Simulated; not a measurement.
# Which way do the moments of BaMn2Bi2 point?

Wanted: the anisotropy energy of BaMn2Bi2 on more than one mesh.

Program: an electronic-structure code. Level of theory: PBEsol; plane-wave spin-polarised DFT, collinear, default PAW files, self-consistent single point. Results are calculated unless marked as measured.

### Step 1. Set-up

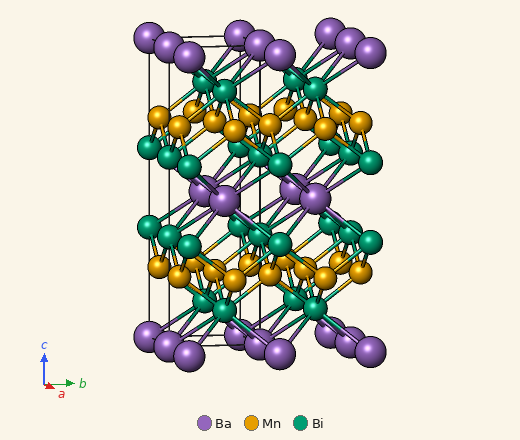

The starting structure, seen slightly off an axis (barium purple, manganese orange, bismuth teal). 2×2×1 cells are drawn. This picture shows the conventional cell, with its axes. Some periodic images of atoms are drawn too.

As a file:

```cif
data_structure
_symmetry_space_group_name_H-M 'I4/mmm'
_symmetry_Int_Tables_number 139
_cell_length_a 4.4926
_cell_length_b 4.4926
_cell_length_c 14.5564
_cell_angle_alpha 90.000
_cell_angle_beta 90.000
_cell_angle_gamma 90.000
_cell_volume 293.79
loop_
_atom_site_label
_atom_site_type_symbol
_atom_site_symmetry_multiplicity
_atom_site_Wyckoff_symbol
_atom_site_fract_x
_atom_site_fract_y
_atom_site_fract_z
_atom_site_occupancy
Ba1 Ba 2 a 0.00000 0.00000 0.00000 1
Mn1 Mn 4 d 0.50000 0.00000 0.25000 1
Bi1 Bi 4 e 0.00000 0.00000 0.36679 1
```

### Step 2. Self-consistent state

The anisotropy is taken about the antiferromagnetic state from the start «antiferro +−», the lowest with moments of 4 typed orders that finished; other orders were not tried. Wavevectors q are in fractions of the reciprocal vectors of the smallest cell of the crystal, not of the conventional one.

input.yaml

```yaml
crystal:
  lattice:
    - [-2.2462852742, 2.2462852742, 7.2781801451]
    - [2.2462852742, -2.2462852742, 7.2781801451]
    - [2.2462852742, 2.2462852742, -7.2781801451]
  atoms:
    - { symbol: Ba, position: [0.0, 0.0, 0.0] }
    - { symbol: Mn, position: [0.25, 0.75, 0.5], spin: 3.5 }
    - { symbol: Mn, position: [0.75, 0.25, 0.5], spin: -3.5 }
    - { symbol: Bi, position: [0.366788, 0.366788, 0.0] }
    - { symbol: Bi, position: [0.633212, 0.633212, 0.0] }
magnetization:
  spin_polarized: true
kpoints:
  mp_grid: { grid: [12, 12, 12] }
hamiltonian:
  xc: pbesol
scf:
  occupations: { method: fermi_dirac, width: 0.1 }
  lower_state_search: "off"
checkpoint:
  write: ground.run
  compress: false
  write_wavefunctions: false
  write_every: 100000
```

On the command line:

```
$ dft run input.yaml --threads 4 --pin off --max-ram 8192MiB --backend cpu --events-out ev --progress --plain --runs-dir out
```

Numbers of over 12 decimals in the logs are rounded to 6 here.

What it wrote:

```text
basis.fft_grid_basis auto: the FFT boxes are laid along the combinations [[1, 0, 1], [0, 1, 1], [0, 0, 1]] of the cell's own vectors, 4.493, 4.493 and 7.941 Å long. The dense box has 32×32×54 points. Along the cell's own vectors, as sized, it would have 54×54×54, 2.85 times as many. Of the 8 symmetry operations that the crystal satisfies within crystal.symmetry.tolerance (time reversal apart; of a slab, those that ke [...]
Engine: dft, aarch64-unknown-linux-gnu
Pseudopotentials: kind: paw
Pseudopotential: Ba, paw, valence charge 10, recommended cutoff 420 eV (normal), Ba.paw
Pseudopotential: Mn, paw, valence charge 15, recommended cutoff 420 eV (normal), Mn.paw
Pseudopotential: Bi, paw, valence charge 15, recommended cutoff 420 eV (normal), Bi.paw
Functional definition: PBEsol
  exchange = pbesol_x
  correlation = pbesol_c
Crystal: 5 atoms, lattice volume = 146.897 Å³
Basis set: ecut = 420 eV, 2873 PW (Γ), FFT grids on a1+a3, a2+a3, a3
Bands: 47, of which v1, the nominal top of the filled ones, is band 35 counted from 1 (34 counted from 0)
Symmetry: 8 space group operations
Space group: I-4m2 (ITA 119), of the structure as read, at distance tolerance 5.3e-5 Å
Magnetic group: BNS 139.538 (UNI 1198), of the structure as read, at distance tolerance 5.3e-5 Å
k-points: 163 of 1728 (time reversal used)
Non-local potential: Ba, projectors of the file, l = 0: 3, l = 1: 2, l = 2: 2, l = 3: 2
Non-local potential: Mn, projectors of the file, l = 0: 3, l = 1: 2, l = 2: 3, l = 3: 1
Non-local potential: Bi, projectors of the file, l = 0: 2, l = 1: 2, l = 2: 2, l = 3: 2
PAW form: soft (Blöchl's): semilocal exchange-correlation on the pseudo side does not see the compensation charge
PAW frozen core: Ba, regenerated for the run's functional, and the local potential with it (the file was generated under x = pbe(κ = 0.804, μ = 0.219515), c = pbe(β = 0.066725))
PAW frozen core: Mn, regenerated for the run's functional, and the local potential with it (the file was generated under x = pbe(κ = 0.804, μ = 0.219515), c = pbe(β = 0.066725))
PAW frozen core: Bi, regenerated for the run's functional, and the local potential with it (the file was generated under x = pbe(κ = 0.804, μ = 0.219515), c = pbe(β = 0.066725))
PAW one-centre angular grid: Ba, 194 points (default); XC on 64 Gauss nodes
PAW one-centre angular grid: Mn, 590 points (default); XC on 64 Gauss nodes
PAW one-centre angular grid: Bi, 590 points (default); XC on 64 Gauss nodes
Initial density: superposition of atomic densities (chi_scale 0.1, normalization cell, long waves kept (reshape's long-wave potential 0.02 eV rms))
Starting moments: Σ|m| = 7 μB on 2 of 5 sites
Starting magnetic order: antiferromagnet; an inversion exchanges its spin sublattices: spin-degenerate at every k-point
Initial wavefunctions: pseudopotential atomic-orbital guess
Functional: x = pbesol(κ = 0.804, μ = 0.123457), c = pbesol(β = 0.046)
SCF iter   1: F=—  HF=-38086.760323 eV  |F-HF|=—  |Δ(HF+E_count)|=         —  Δρ=4.72e-2 (↑4.72e-2 ↓4.72e-2)  dr2=1.80e1  dr2_m=1.90e-2  M=-0.000 μB ∫|m|=6.855 μB  β_m=0.30  ethr=3.10e-3  ⟨swp⟩=10.8  Hψ=77780  notcnv=0  defer=70
preconditioner: auto → Kerker (q_TF=auto, 2.411 Å⁻¹)  [metal: Δε(μ)=0.009 eV  Ē_g=13.261 eV  σ=0.100 eV  W_gap=0.02  n_scr=32 (ndim 8)  ℏωp=22.1 eV  f_vac=0.000  D(μ)=3.62/eV (n_scr^D=24)]
spin=Collinear: Kerker preconditioning applied to the charge; magnetization (m = ρ↑ − ρ↓) channel mixes plain (no charge-response kernel on spin).
SCF iter   2: F=—  HF=-38085.302377 eV  |F-HF|=—  |Δ(HF+E_count)|=    1.46e0  Δρ=2.59e-2 (↑2.59e-2 ↓2.59e-2)  dr2=3.65e0  dr2_m=3.67e-1  M=-0.000 μB ∫|m|=8.109 μB  β_m=0.30  ethr=3.10e-3  ⟨swp⟩=3.7  Hψ=34939  notcnv=0  defer=426
Mixer restart at iter 2: flushing history
[...]
SCF iter   6: F=—  HF=-38084.763728 eV  |F-HF|=—  |Δ(HF+E_count)|=   1.65e-2  Δρ=1.15e-3 (↑8.59e-4 ↓1.15e-3)  dr2=1.71e-2  dr2_m=2.24e-4  M=-0.002 μB ∫|m|=8.583 μB  β_m=0.70  ethr=2.10e-4  ⟨swp⟩=3.6  Hψ=29950  notcnv=0  defer=112
SCF iter   7: F=—  HF=-38084.763862 eV  |F-HF|=—  |Δ(HF+E_count)|=   1.34e-4  Δρ=2.00e-3 (↑2.00e-3 ↓1.35e-3)  dr2=2.02e-2  dr2_m=2.33e-4  M=0.006 μB ∫|m|=8.568 μB  β_m=0.53  ethr=2.45e-5  ⟨swp⟩=2.0  Hψ=23679  notcnv=0  defer=126
SCF iter   8: F=—  HF=-38084.762114 eV  |F-HF|=—  |Δ(HF+E_count)|=   1.75e-3  Δρ=6.02e-4 (↑2.82e-4 ↓6.02e-4)  dr2=2.01e-3  dr2_m=9.43e-5  M=-0.001 μB ∫|m|=8.561 μB  β_m=0.69  ethr=2.45e-5  ⟨swp⟩=2.0  Hψ=20213  notcnv=0  defer=126
SCF iter   9: F=—  HF=-38084.761865 eV  |F-HF|=—  |Δ(HF+E_count)|=   2.49e-4  Δρ=9.69e-5 (↑9.69e-5 ↓9.27e-5)  dr2=8.28e-5  dr2_m=1.08e-6  M=-0.000 μB ∫|m|=8.549 μB  β_m=0.81  ethr=2.87e-6  ⟨swp⟩=2.1  Hψ=21759  notcnv=0  defer=126
SCF iter  10: F=—  HF=-38084.761869 eV  |F-HF|=—  |Δ(HF+E_count)|=   4.01e-6  Δρ=7.18e-5 (↑6.73e-5 ↓7.18e-5)  dr2=2.75e-5  dr2_m=7.12e-8  M=-0.000 μB ∫|m|=8.552 μB  β_m=0.91  ethr=1.18e-7  ⟨swp⟩=2.0  Hψ=24525  notcnv=0  defer=122
SCF iter  11: F=—  HF=-38084.761868 eV  |F-HF|=—  |Δ(HF+E_count)|=   9.99e-7  Δρ=2.64e-5 (↑2.25e-5 ↓2.64e-5)  dr2=4.12e-6  dr2_m=3.46e-8  M=0.000 μB ∫|m|=8.551 μB  β_m=0.95  ethr=3.93e-8  ⟨swp⟩=2.3  Hψ=23416  notcnv=0  defer=122
SCF iter  12: F=—  HF=-38084.761868 eV  |F-HF|=—  |Δ(HF+E_count)|=   1.89e-7  Δρ=1.03e-5 (↑9.63e-6 ↓1.03e-5)  dr2=8.00e-7  dr2_m=2.47e-9  M=0.000 μB ∫|m|=8.551 μB  β_m=0.98  ethr=5.89e-9  ⟨swp⟩=1.4  Hψ=15265  notcnv=0  defer=123
iter 13 met the thresholds in force, and the SCF goes on: an eigenvalue changes by 0.56 meV, over its tolerance of 0.50 meV (output.eigenvalues, Limitations)
SCF iter  13: F=-38084.761868 eV  HF=-38084.761868 eV  |F-HF|=1.60e-8  |Δ(HF+E_count)|=   5.85e-8  Δρ=1.60e-6 (↑1.60e-6 ↓1.18e-6)  dr2=2.91e-8  dr2_m=4.92e-10  M=-0.000 μB ∫|m|=8.551 μB  β_m=0.99  ethr=1.43e-10  ⟨swp⟩=2.2  Hψ=47143  notcnv=0
iter 14 met the thresholds in force, and the SCF goes on: an eigenvalue changes by 1.05 meV, over its tolerance of 0.50 meV (output.eigenvalues, Limitations)
SCF iter  14: F=-38084.761868 eV  HF=-38084.761868 eV  |F-HF|=4.34e-8  |Δ(HF+E_count)|=   2.91e-9  Δρ=2.55e-6 (↑2.44e-6 ↓2.55e-6)  dr2=4.57e-8  dr2_m=1.72e-10  M=0.000 μB ∫|m|=8.551 μB  β_m=1.00  ethr=4.16e-11  ⟨swp⟩=1.7  Hψ=39116  notcnv=0
Mixer restart at iter 14: flushing history
SCF iter  15: F=-38084.761866 eV  HF=-38084.761868 eV  |F-HF|=2.69e-6  |Δ(HF+E_count)|=   2.93e-7  Δρ=1.74e-5 (↑1.59e-5 ↓1.74e-5)  dr2=2.80e-6  dr2_m=1.94e-8  M=-0.000 μB ∫|m|=8.551 μB  β_m=1.00  ethr=4.16e-11  ⟨swp⟩=3.0  Hψ=30480  notcnv=0  defer=135  κ⁻¹=1.0e0(r=1)
SCF iter  16: F=-38084.761868 eV  HF=-38084.761868 eV  |F-HF|=4.71e-9  |Δ(HF+E_count)|=   2.97e-7  Δρ=9.49e-7 (↑7.29e-7 ↓9.49e-7)  dr2=5.25e-9  dr2_m=1.50e-10  M=0.000 μB ∫|m|=8.551 μB  ethr=4.16e-11  ⟨swp⟩=2.0  Hψ=47512  notcnv=0
SCF 1 converged in 16 iterations: F = -38084.761868 eV  dr2 = 5.25e-9
[...]
SCF converged after 16 iterations
an eigenvalue changed by more than its tolerance at an iteration that met the thresholds in force, so the SCF went on 2 times, its first undamped step at iteration 14: the last check found none over its tolerance
Magnetization: 0.0000 μB (35.0000 up, 35.0000 down)
Absolute magnetization: 8.5555 μB (∫|ρ↑−ρ↓|, with the PAW one-centre terms)
Spin contamination: 4.2650 ħ² per cell (⟨S²⟩ above its minimum at these occupations)
Per-site moments (μB) at R_I (Å): [(-3.921607156465854e-7, 1.535234), (3.888598, 1.162037), (-3.888593, 1.162037), (-7.549950326342183e-7, 1.162037), (-7.549950332221907e-7, 1.162037)]
Free energy (F): -38084.761868 eV
Harris-Foulkes:  -38084.761868 eV  (|F-HF|=4.71e-9)
Internal energy: -38084.732795 eV  (E = F + TS)
E sigma→0 (E₀):  -38084.747332 eV
Entropy (-TS):   -0.029072 eV (-5.814 meV/atom)
Fermi energy:    10.259044 eV
--- Per-component energies (eV) ---
  E_band       = -856.447489
  E_kinetic    = 1377.465292
  E_local      = -9554.048147  (includes V_loc(G=0)·N_el)
  E_nonlocal   = 1680.653218
  E_hartree    = 3785.142453
  E_xc         = -686.528201
  E_vxc        = -705.810677  (∫ρ·V_xc dr)
  E_paw        = -28712.739847  (= ΣΔE_a)
  E_vpaw       = -1224.990558  (= ΣTr[D̂ρ^β])
  E_aug_tail   = -0.000954  (compensation charges beyond the density's cutoff)
  E_ewald      = -5975.346849
  E_core_change = 0.670238  (= ΣΔE_core)
  E_smearing   = -0.029072  (= −TS)
  E_closure    = 0.000000  (closes the sum)
  Σ components = -38084.761868   (vs F -38084.761868, Δ=0.00e0)
```

Run time: 2 min. Hardware: 4 threads of Arm Neoverse V1, shared host; peak memory 1.6 GiB; 7.9 min of CPU time.

In the SCF lines HF is the Harris–Foulkes energy and dr2 the Hartree energy of the density residual, in eV; the loop may stop once dr2 is under the threshold and the program's other checks hold. Hψ counts applications of the Hamiltonian.

Site moment by atom:

```csv
atom,site moment (μB)
Ba1,0.00
Mn2,3.89
Mn3,-3.89
Bi4,0.00
Bi5,0.00
```

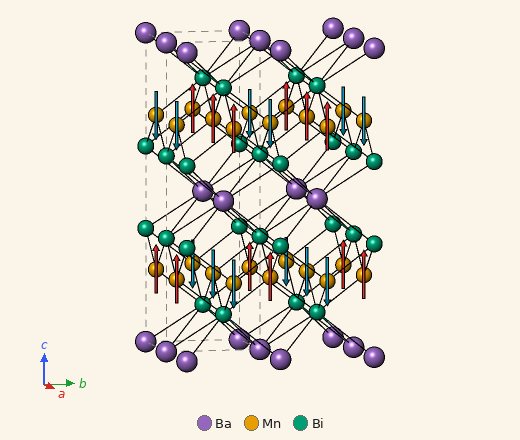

Site moment as arrows, the longest 3.89 μB. Up and down stand for the sign. Arrows give size and sign along the axis of quantisation, drawn up and down the page. The two directions have two colours. 2×2×1 conventional cells are drawn. Some periodic images of atoms are drawn too.

### Step 3. Anisotropy on a 8×8×8 mesh

Without spin–orbit coupling the computed energy does not depend on the moments' direction. This run adds it in second variation and turns the moments along several directions.

input.yaml, the sections that differ from step 2:

```yaml
crystal:
  lattice:
    - [-2.2462852742, 2.2462852742, 7.2781801451]
    - [2.2462852742, -2.2462852742, 7.2781801451]
    - [2.2462852742, 2.2462852742, -7.2781801451]
  atoms:
    - { symbol: Ba, position: [0.0, 0.0, 0.0] }
    - { symbol: Mn, position: [0.25, 0.75, 0.5], spin: 3.9 }
    - { symbol: Mn, position: [0.75, 0.25, 0.5], spin: -3.9 }
    - { symbol: Bi, position: [0.366788, 0.366788, 0.0] }
    - { symbol: Bi, position: [0.633212, 0.633212, 0.0] }
output:
  eigenstates:
    nscf_kmesh: { grid: [8, 8, 8] }
    top_band: c70
    magnetocrystalline_anisotropy: {}
checkpoint:
  read: ground.run
# magnetization, kpoints, hamiltonian, scf: as in step 2
```

What it wrote:

```text
Warning: checkpoint.read: spin seed differs: saved …, current …; the loaded state replaces the seed-built initial guess (but the starting_ns of a DFT+U solve that opens without the state's occupation matrices), so the run may converge into the producing seed's basin, or, where the symmetry group that follows from this deck's starting moments and starting_ns does not hold the saved magnetisation, lose that magnetisation at its first build. Where atoms have moved since the state was saved, this difference can also decide whether moments are moved with them. A self-consistent run of this deck without the state starts from its starting moments and, under a DFT+U term, its starting_ns
[...]
Crystal: 5 atoms, lattice volume = 146.897 Å³
Basis set: ecut = 420 eV, 2873 PW (Γ), FFT grids on a1+a3, a2+a3, a3
Bands: 47, of which v1, the nominal top of the filled ones, is band 35 counted from 1 (34 counted from 0)
Symmetry: 8 space group operations
[...]
k-points: 163 of 1728 (time reversal used)
[...]
Starting moments: Σ|m| = 7.8 μB on 2 of 5 sites; this step starts from the density that it was given
[...]
iter 1 solved again at ethr=5.23e-6 eV; its pass at ethr=3.10e-3 eV (dr2=3.66e-3 eV) is discarded
SCF iter   1: F=—  HF=-38084.761866 eV  |F-HF|=—  |Δ(HF+E_count)|=         —  Δρ=3.52e-6 (↑3.52e-6 ↓3.45e-6)  dr2=1.57e-7  dr2_m=1.73e-10  M=0.000 μB ∫|m|=8.551 μB  β_m=0.30  ethr=5.23e-6  ⟨swp⟩=2.9  Hψ=105937  notcnv=0
eigensolver tolerance schedule: the retry pair's looser diagonalisation over-reported the residual by 23287.34 of it (diagonalisation noise at an unbounded share of the residual, at the tolerance the schedule requests for it); recorded, not acted on — ethr = c·dr2/N_el stays at c = 1.0e-1
[...]
SCF iter   2: F=—  HF=-38084.761868 eV  |F-HF|=—  |Δ(HF+E_count)|=   2.27e-6  Δρ=1.86e-6 (↑1.86e-6 ↓1.85e-6)  dr2=2.52e-8  dr2_m=6.98e-11  M=-0.000 μB ∫|m|=8.551 μB  β_m=0.26  ethr=1.43e-10  ⟨swp⟩=6.1  Hψ=88971  notcnv=0
SCF iter   3: F=-38084.761868 eV  HF=-38084.761868 eV  |F-HF|=5.57e-9  |Δ(HF+E_count)|=   3.18e-9  Δρ=8.08e-7 (↑8.08e-7 ↓7.67e-7)  dr2=6.67e-9  dr2_m=1.06e-11  M=0.000 μB ∫|m|=8.551 μB  ethr=3.60e-11  ⟨swp⟩=1.9  Hψ=36709  notcnv=0
SCF 1 converged in 3 iterations: F = -38084.761868 eV  dr2 = 6.67e-9
[...]
NSCF: frozen V_eff on 59 k-points
Magnetocrystalline anisotropy: 0 of 59 k-points coupled
Magnetocrystalline anisotropy: 59 of 59 k-points coupled
SCF converged after 3 iterations
Magnetization: 0.0000 μB (35.0000 up, 35.0000 down)
Absolute magnetization: 8.5555 μB (∫|ρ↑−ρ↓|, with the PAW one-centre terms)
[...]
Per-site moments (μB) at R_I (Å): [(-8.487185047375095e-8, 1.535234), (3.888588, 1.162037), (-3.888587, 1.162037), (8.307708537125974e-9, 1.162037), (8.307709335068212e-9, 1.162037)]
Free energy (F): -38084.761868 eV
[...]
Internal energy: -38084.732794 eV  (E = F + TS)
E sigma→0 (E₀):  -38084.747331 eV
Entropy (-TS):   -0.029074 eV (-5.815 meV/atom)
Fermi energy:    10.259048 eV
[...]
--- Band table (eV; the first three rows and the last of 326) ---
  k-point 0 ↑: bands = [... 31 lower, 8.6388, 9.9368, 9.9368, 10.1829, 10.5733, 10.6990, 11.3001, 11.3087, ... 8 higher]
  k-point 1 ↑: bands = [... 31 lower, 8.5993, 9.5356, 9.6366, 10.1755, 10.7787, 10.7882, 11.3076, 11.5086, ... 8 higher]
  k-point 2 ↑: bands = [... 31 lower, 8.4460, 9.0402, 9.1817, 10.1524, 10.8103, 10.9763, 11.3259, 11.4848, ... 8 higher]
  k-point 162 ↓: bands = [... 31 lower, 8.7162, 8.7162, 9.9333, 9.9333, 10.3684, 10.4498, 11.3096, 11.4748, ... 8 higher]
```

Wall time 3.2 min (4 threads); peak memory 1.6 GiB; 13 min of CPU time.

Numbers from this step:

```yaml
free_energy: -38084.7619 eV
gap_by_band_count: 0.1554 eV
symmetry_operations: 8
final_state: antiferromagnetic
kernel_scale: 1.022
goldstone_residual: 0.009886
uniaxial_constants_k1_k2: 1.063, -0.01102 meV
k1_k2_by_tetrahedra: 1.367, 0.02405 meV
```

Force theorem, second variation; meV a cell from the first direction. Anisotropy, by row:

```csv
x,y,z,energy (meV),energy tetrahedra (meV),beyond first order (meV),spread (meV),spread tetrahedra (meV),on atom Ba1 (meV),on atom Mn2 (meV),on atom Mn3 (meV),on atom Bi4 (meV),on atom Bi5 (meV)
0,0,1,0,0,0.002746,0,0,0,0,0,0,0
-0.7071,0.7071,0,1.037,1.372,0.007864,1.708,1.609,-0.1662,0.1814,0.1814,0.1185,0.1185
-1,0,0,1.066,1.409,0.004986,1.553,1.498,-0.1664,0.1837,0.1837,0.1444,0.1444
-0.5,0.5,0.7071,0.5249,0.6847,0.004423,1.063,1.01,-0.08307,0.09073,0.09073,0.06422,0.06422
```

Energies count from the first direction. The columns «spread» are the scatter between sub-meshes. A cell here is the cell of the run, with 5 atoms. «Beyond first order» is the run's estimate of what its approximation leaves out. The last columns give the parts found on single atoms, which need not add up to the whole.

The directions spread over 1.07 meV a cell, the easiest of those tried, (0.00, 0.00, 1.00), lying 0° from the conventional c axis. The largest of the run's measures of uncertainty (scatter between sub-meshes where computed, gap between the sums, terms beyond first order) is 1.71 meV.

(Continued in part 2 of 2.)

[Logs and program files are shortened in this print: banners, set-up blocks, solver, clock and traceback lines can be left out without a mark of their own.]

[Logs are printed without paths, hosts, clocks, repeated set-up lines and the standing remarks that a program may print on its own settings, such as how far it seeks lower states.]

[Hosts, paths, dates, database ids (printed as entryN), source tags and the programs' standing remarks are cut or masked in the printed files.]

[Where a cell is said to come from a database of computed structures, the database is the Materials Project.]
